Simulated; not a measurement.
# The self-interstitial Si_i (8-fold void) in SiO2 (P3_221) at charge +3, part 3 of 3

Wanted: the geometry of Si_i (8-fold void) at charge +3 in SiO2 (P3_221), and the states that it brings. We take a cell of 72 host atoms with 1 Si put in.

Plane-wave PAW DFT, PBEsol, HSE06 and PBE0; relaxation and single points of a defect supercell at fixed charge in a uniform background.

So far. Step 2 (Relaxing the atoms, PBEsol): Among the atoms that came to bonding distance: O15–Si73 1.81 Å (from 2.39); O59–Si73 1.73 Å (from 2.28).

## 4. Single point

Level of this step: plane-wave PAW DFT, HSE06; single point of a supercell at fixed charge in a uniform background; PAW set soft_1.

This run also reports how far each state near the gap is spread, and the spin density at the nuclei.

qp3_M1.hyb/input.yaml reads:

```yaml
crystal:
  checkpoint: "../qp3_M1.hrelax.run"
  host: checkpoint
total_charge: 3
basis:
  ecutwfc: 420
  xc_grid: 2
hamiltonian:
  xc: hse06
  pseudopotentials: { kind: paw, paw: { folder: soft_1 } }
kpoints:
  mp_grid: { grid: [1, 1, 1] }
magnetization:
  spin_polarized: true
  initial_magnetization: 1
  spin_locking: { lock_magnetization: hard }
scf:
  occupations: { method: fermi_dirac, width: 0.01 }
  max_iter: 100
output:
  forces: true
  charged_corrections:
    epsilon: [2.49, 2.49, 2.52]
    static_epsilon: [4.63, 4.63, 4.85]
    defect_position: [1.0, 0.17373, 0.416667]
  eigenvalues: true
  eigenstates: { localisation: true }
  populations: true
  efg: {}
  write_density: true
  write_potential: true
  volumetric_format: npy
checkpoint:
  read: "../qp3_M1.hrelax.run"
  write: "../qp3_M1.hyb.run"
  compress: false
  write_wavefunctions: false
  write_every: 100000
```

Launch:

```
$ dft run input.yaml --threads 8 --pin off --max-ram 18841MiB --backend cpu --events-out ev --progress --plain --runs-dir out
```

Numbers of over 12 decimals in the logs are rounded to 6 here.

The log of the run:

```text
[...]
Warning: checkpoint.read: where the exact-exchange loop starts from the saved orbitals it accepts no state on its first cycle, because this run fills its levels by another recipe than the state's run did (scf.occupations, or the total moment that [...]
[...]
Crystal: 73 atoms, lattice volume = 923.038 Å³
Basis set: ecut = 420 eV, 18049 PW (Γ), exchange–correlation on 144×144×150 points (8 copies of the dense FFT grid, shifted against one another)
Bands: 266, of which v1, the nominal top of the filled ones, is band 193 counted from 1 (192 counted from 0)
Symmetry: 1 space group operations
[...]
k-points: 1
[...]
Stability of the state it starts from, as read at its close in the collinear treatment: not read, because the functional holds exact exchange (a hybrid, or Hartree-Fock), whose exchange loop this test does not read (fock_operator); its run was given moments
[...]
atom  73  Si V_zz =    +4.243699   η = 0.1448   by run symmetry: allowed
[...]
F Makov-Payne    = n/a  (the rows are of the electrons' constant alone; dft place-levels tells what screens the charge)
[...]
--- Band table (eV) ---
[...]
--- Löwdin populations: 73 sites ---
  site symbol       q [e]    m [muB]
     0     Si      2.1946    -0.0041
     1     Si      2.1816    -0.0000
  [... 1 atom left out ...]
     3      O      6.7676     0.0342
     4      O      6.7478     0.0018
  [... 1 atom left out ...]
     6      O      6.6906     0.0462
  [... 3 atoms left out ...]
    10     Si      2.1764     0.0024
  [... 3 atoms left out ...]
    14      O      6.6871     0.0545
  [... 23 atoms left out ...]
    38     Si      2.1949    -0.0019
  [... 5 atoms left out ...]
    44      O      6.7490     0.0551
  [... 7 atoms left out ...]
    52      O      6.7671     0.0153
  [... 5 atoms left out ...]
    58      O      6.6842     0.0535
  [... 13 atoms left out ...]
    72     Si      2.5661     0.6897
  spilling = 0.013841 (of n_electrons = 385.000000)
[key lines of the parts left out:]
Magnetization: 1.0000 μB (193.0000 up, 192.0000 down)
Free energy (F): -43232.995784 eV
Fermi energy:    4.360837 (↑ 5.608389, ↓ 3.659604) eV
```

Run time: 94 s. Hardware: 8 threads of Arm Neoverse V2, shared host; peak memory 2.5 GiB; 12 min of CPU time.

From eigenstates.tsv, first k-point; energies on the run's zero. The participation number counts the atoms that a state is spread over, of 73; bands count from 0.

```
spin  band  energy (eV)  occupation  participation  largest share on  share
down   186        1.215        1.00           25.2               O31   0.09
down   187        1.248        1.00           30.5               O62   0.06
down   188        1.372        1.00           17.6               O32   0.11
down   189        1.388        1.00           22.1               O62   0.11
down   190        1.409        1.00           23.6                O8   0.08
down   191        1.463        1.00           16.9               O16   0.10
down   192        5.856        0.00            3.8              Si73   0.49
down   193        8.598        0.00           14.2              Si73   0.21
down   194        9.475        0.00            7.6              Si73   0.32
down   195        9.633        0.00           19.2              Si73   0.19
down   196       10.066        0.00           22.1              Si11   0.10
  up   187        1.247        1.00           30.3               O62   0.06
  up   188        1.370        1.00           17.6               O32   0.11
  up   189        1.387        1.00           21.9               O62   0.11
  up   190        1.408        1.00           23.6                O8   0.08
  up   191        1.462        1.00           16.8               O16   0.10
  up   192        2.865        1.00            3.7              Si73   0.49
  up   193        8.351        0.00           13.0              Si73   0.22
  up   194        8.818        0.00            5.2              Si73   0.40
  up   195        9.449        0.00           15.3              Si73   0.21
  up   196        9.827        0.00           21.8              Si73   0.14
  up   197       10.555        0.00           12.8              Si11   0.17
```

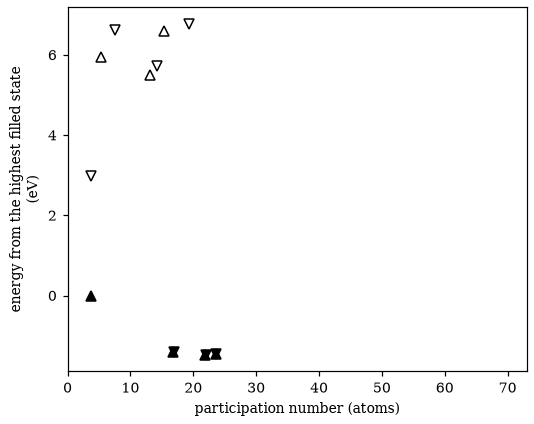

States next to the filling edge at the first k-point: energy against spread. Filled marks are occupied, open marks empty; triangles up and down are the spins.

Under HSE06 at the zone centre alone, the highest filled state is spin up, spread over 4 of 73 atoms, and the lowest empty one, 2.99 eV above it, is spin down, spread over 4 of 73 atoms.

Valence electrons by atom (Löwdin), nearest atoms first, with the excess over far atoms of the same element, which can also hold differences between inequivalent host sites (the log counts sites from 0):

```
atom  distance from the centre (Å)  electrons  excess
Si73                          0.72      2.566   0.384
 O15                          1.93      6.687  -0.087
 O59                          2.06      6.684  -0.090
  O7                          2.15      6.691  -0.084
  O4                          2.25      6.768  -0.007
 O53                          2.31      6.767  -0.007
 O45                          2.38      6.749  -0.025
Si39                          2.59      2.195   0.013
```

The largest moments in the atoms' spheres: Si73 0.15, O59 0.05, O45 0.05, O15 0.05, O7 0.05, O4 0.04 μB.

Isotropic hyperfine couplings from the contact spin densities (Fermi contact term with core polarisation, no dipolar part), the largest:

```
atom  isotope  distance from the centre (Å)  contact spin density (e/Å³)  A (MHz)
Si73     29Si                          0.72                         15.1  -1985.0
 O59      17O                          2.06                         1.02    -91.3
  O7      17O                          2.15                        0.778    -69.9
 O15      17O                          1.93                        0.503    -45.2
  O4      17O                          2.25                        0.358    -32.2
 O45      17O                          2.38                        0.344    -30.9
Si65     29Si                          3.67                        0.138    -18.1
 O53      17O                          2.31                        0.170    -15.3
Si39     29Si                          2.59                      -0.0439      5.8
 Si3     29Si                          3.73                       0.0329     -4.3
```

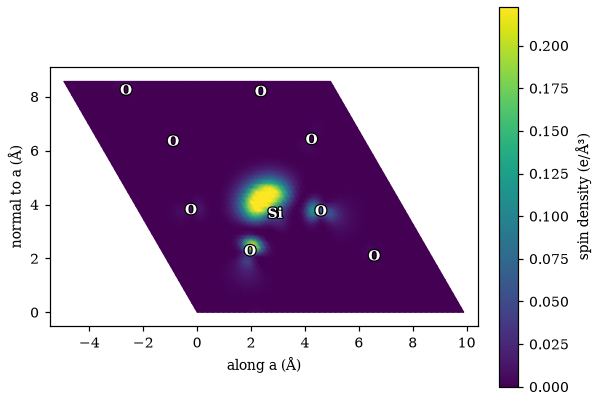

Spin density in the ab plane at fractional z = 0.417, through the centre, with atoms of O and Si within 0.45 Å of it.

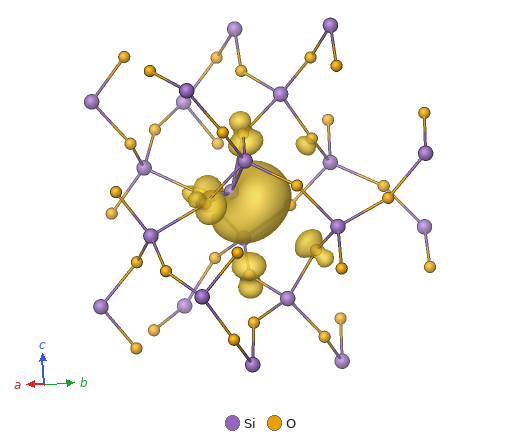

Surface of spin density = 0.035 e/Å³, which holds about 70 % of the integral of its size. Atoms within 5.5 Å of the centre are drawn.

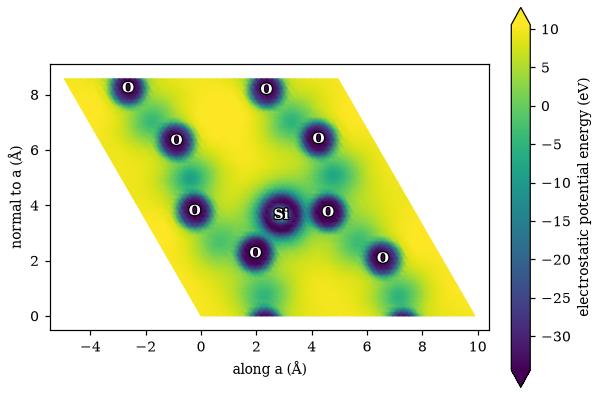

Electrostatic potential energy in the ab plane at fractional z = 0.417, through the centre, with atoms of O and Si within 0.45 Å of it. With pseudopotentials it is smooth inside the atoms' cores, unlike the true potential.

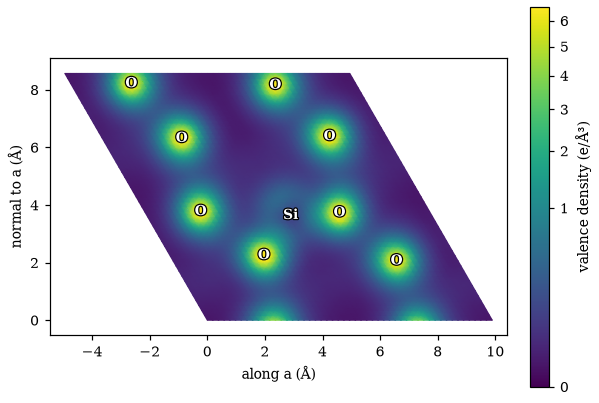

Valence density in the ab plane at fractional z = 0.417, through the centre, with atoms of O and Si within 0.45 Å of it. It is the smooth field of the valence electrons, not physical close to the nuclei. The colour scale is stretched toward low values.

## 5. Single point on the relaxed structure

The energy is taken again at one point at (¼, ¼, ¼), on the same structure.

The sampling is now one point at (¼, ¼, ¼).

qp3_M1.hybq/input.yaml, as its differences from qp3_M1.hyb/input.yaml of step 4:

```diff
@@ -11,3 +11,3 @@
 kpoints:
-  mp_grid: { grid: [1, 1, 1] }
+  mp_grid: { grid: [1, 1, 1], shift: [0.25, 0.25, 0.25] }
 magnetization:
@@ -26,11 +26,5 @@
   eigenvalues: true
-  eigenstates: { localisation: true }
-  populations: true
-  efg: {}
-  write_density: true
-  write_potential: true
-  volumetric_format: npy
 checkpoint:
   read: "../qp3_M1.hrelax.run"
-  write: "../qp3_M1.hyb.run"
+  write: "../qp3_M1.hybq.run"
   compress: false
```

The log of the run:

```text
[...]
Warning: kpoints.mp_grid.shift: disabling space-group detection — at a shift other than 0 and half a step a hybrid functional's run that is held to the crystal's symmetry can end above its lowest state, and by default nothing tells of it, so the full k-mesh [...]
[...]
Crystal: 73 atoms, lattice volume = 923.038 Å³
Basis set: ecut = 420 eV, 18049 PW (Γ), exchange–correlation on 144×144×150 points (8 copies of the dense FFT grid, shifted against one another)
Bands: 266, of which v1, the nominal top of the filled ones, is band 193 counted from 1 (192 counted from 0)
Symmetry: 1 space group operations
k-points: 1
[...]
Frozen-core exchange: fock
[...]
Fermi energy:    4.392168 (↑ 5.718310, ↓ 3.663922) eV
[...]
--- Forces (eV/Å), atoms counted from 1 ---
  atom   1  Si     0.00468456     0.00495828    -0.00570884
  atom   2  Si    -0.00054510    -0.00036466     0.00314090
  [... 1 atom left out ...]
  atom   4  O      0.00442523    -0.01096559    -0.00695851
  atom   5  O     -0.00953119     0.00364232     0.00681912
  [... 1 atom left out ...]
  atom   7  O      0.00012007    -0.00209940    -0.00126760
  [... 3 atoms left out ...]
  atom  11  Si     0.00787905    -0.00663411    -0.01812328
  [... 3 atoms left out ...]
  atom  15  O     -0.00192561     0.00350839     0.01627356
  [... 23 atoms left out ...]
  atom  39  Si     0.00033685     0.00232571     0.00058755
  [... 5 atoms left out ...]
  atom  45  O     -0.01256380     0.00627355    -0.00035367
  [... 7 atoms left out ...]
  atom  53  O     -0.00062189    -0.01318078    -0.00735261
  [... 5 atoms left out ...]
  atom  59  O     -0.01246790     0.00118035     0.00284357
  [... 13 atoms left out ...]
  atom  73  Si     0.00481367    -0.00538168    -0.00118736
  max |Σ_I F_I| component: 3.02e-4 eV/Å
[...]
--- Band table (eV) ---
[...]
[key lines of the parts left out:]
Magnetization: 1.0000 μB (193.0000 up, 192.0000 down)
Free energy (F): -43233.030111 eV
```

The job ended after 5.1 min (8 threads; peak memory 4.1 GiB).

Under HSE06 at one point at (¼, ¼, ¼) the largest force component on this structure is 0.02 eV/Å. Filled and empty levels lie 3.02 eV apart.

The largest moments in the atoms' spheres: Si73 0.15, O59 0.05, O45 0.05, O15 0.05, O7 0.05, O4 0.04 μB.

## 6. Single point, PBE0

PBE0 on the same structure is run to see how far the result rests on the functional; the sampling changes too, to the zone centre alone, so differences hold both changes.

The sampling is now the zone centre alone.

qp3_M1.hyb2/input.yaml, as its differences from qp3_M1.hybq/input.yaml of step 5:

```diff
@@ -8,6 +8,6 @@
 hamiltonian:
-  xc: hse06
+  xc: pbe0
   pseudopotentials: { kind: paw, paw: { folder: soft_1 } }
 kpoints:
-  mp_grid: { grid: [1, 1, 1], shift: [0.25, 0.25, 0.25] }
+  mp_grid: { grid: [1, 1, 1] }
 magnetization:
@@ -28,3 +28,3 @@
   read: "../qp3_M1.hrelax.run"
-  write: "../qp3_M1.hybq.run"
+  write: "../qp3_M1.hyb2.run"
   compress: false
```

The log of the run:

```text
[...]
Warning: checkpoint.read: hamiltonian.xc differs: saved hse06, current pbe0; the SCF iterates under this deck's functional from the saved state
[...]
Crystal: 73 atoms, lattice volume = 923.038 Å³
Basis set: ecut = 420 eV, 18049 PW (Γ), exchange–correlation on 144×144×150 points (8 copies of the dense FFT grid, shifted against one another)
Bands: 266, of which v1, the nominal top of the filled ones, is band 193 counted from 1 (192 counted from 0)
Symmetry: 1 space group operations
[...]
k-points: 1
[...]
Frozen-core exchange: fock
[...]
SCF iter   1: F=—  HF=-43241.583771 eV  |F-HF|=—  |Δ(HF+E_count)|=         —  Δρ=2.34e-4 (↑2.28e-4 ↓2.34e-4)  dr2=1.44e-3  dr2_m=1.17e-5  M=1.000 μB ∫|m|=1.083 μB  β_m=0.30  ethr=1.13e-8  ⟨swp⟩=11.5  Hψ=3533  notcnv=0
[...]
Fermi energy:    4.348319 (↑ 5.592376, ↓ 3.644581) eV
[...]
--- Forces (eV/Å), atoms counted from 1 ---
  atom   1  Si     0.00464559     0.00650150    -0.01430703
  atom   2  Si     0.00069954    -0.00054879     0.00233372
  [... 1 atom left out ...]
  atom   4  O     -0.00005354     0.00054801    -0.00387375
  atom   5  O     -0.00489978    -0.00966451     0.00683408
  [... 1 atom left out ...]
  atom   7  O     -0.01842748     0.00124026     0.00439966
  [... 3 atoms left out ...]
  atom  11  Si     0.02108885     0.00556709    -0.01152534
  [... 3 atoms left out ...]
  atom  15  O     -0.00488858    -0.00360687     0.00352033
  [... 23 atoms left out ...]
  atom  39  Si    -0.01845386    -0.00779553    -0.01407137
  [... 5 atoms left out ...]
  atom  45  O     -0.00255169     0.00393778     0.01296373
  [... 7 atoms left out ...]
  atom  53  O      0.00095738    -0.01017919    -0.00186957
  [... 5 atoms left out ...]
  atom  59  O     -0.00231162     0.02270032    -0.00379250
  [... 13 atoms left out ...]
  atom  73  Si     0.01461608    -0.01464460     0.00520378
  max |Σ_I F_I| component: 2.99e-4 eV/Å
[...]
--- Band table (eV) ---
[...]
[key lines of the parts left out:]
Magnetization: 1.0000 μB (193.0000 up, 192.0000 down)
Free energy (F): -43241.591731 eV
```

The job ended after 95 s (8 threads; peak memory 2.5 GiB; 12 min of CPU time).

Under PBE0 at the zone centre alone the largest force component on this structure is 0.02 eV/Å. Filled and empty levels lie 3.77 eV apart, against 2.99 eV under HSE06 at the same k-points.

The largest moments in the atoms' spheres: Si73 0.15, O59 0.05, O45 0.05, O15 0.05, O7 0.05, O4 0.04 μB.

## 7. Outcome

```yaml
charge: +3
total_moment: 1.00 μB, locked in the input
energy_gained_in_the_first_finished_relaxation_of_this_state_as_set_up: 5.70 eV, from the start as set up
largest_displacement_from_the_places_given_at_the_start_hse06: 0.73 Å, counted against the far atoms
neighbours_of_si73_hse06: O 1.68, O 1.73, O 1.76, Si 2.49, O 2.57, Si 2.70, O 2.76 Å
highest_filled_state_at_the_first_k_point: spin up, spread over 4 of 73 atoms
lowest_empty_state_at_the_first_k_point: 2.99 eV above it, spin down, spread over 4 of 73 atoms
largest_moment_in_an_atom_s_sphere: 0.15 μB on Si73, 0.7 Å from the centre
largest_contact_hyperfine_coupling: -1985 MHz (29Si, Si73)
largest_moment_in_an_atom_s_sphere: 0.15 μB on Si73, 0.7 Å from the centre
largest_moment_in_an_atom_s_sphere: 0.15 μB on Si73, 0.7 Å from the centre
```

What this shows: At charge +3 the cell relaxes by 5.70 eV from its start (a figure that depends in part on that start) in its first finished relaxation; after the last one (HSE06) atoms stand up to 0.73 Å from the places given at the start; at the first k-point the highest filled state is spread over 4 of 73 atoms and the lowest empty one lies 2.99 eV above it. The energy fell by 5.703 eV from the randomly displaced start; against the sites as typed, Si73 ends farthest off, by 0.55 Å, once the mean shift is taken out. Atoms in the farther half of the cell moved by 0.10 Å (median): the host may distort by itself, the coarse k-points may move its atoms, or the cell is too small for the defect's strain, so these moves and energies may not be those of an isolated defect. Under HSE06, first to last step the energy falls by 0.282 eV; the largest move, 0.32 Å, is that of O53. Limits: sampling at the zone centre alone can move energies of charged and open-shell states by tenths of an eV or more in cells of this size; the structures are those of HSE06.

[Logs are printed without paths, hosts, clocks, repeated set-up lines and the standing remarks that a program may print on its own settings, such as how far it seeks lower states.]

[Hosts, paths, dates, database ids (printed as entryN), source tags and the programs' standing remarks are cut or masked in the printed files.]

[A defect's name tells the site on which it was built; relaxed atoms can leave that site.]

[For some hosts the program warned that the k-mesh of the response run may be too coarse for force constants and the static dielectric constant; such warnings are not shown here.]
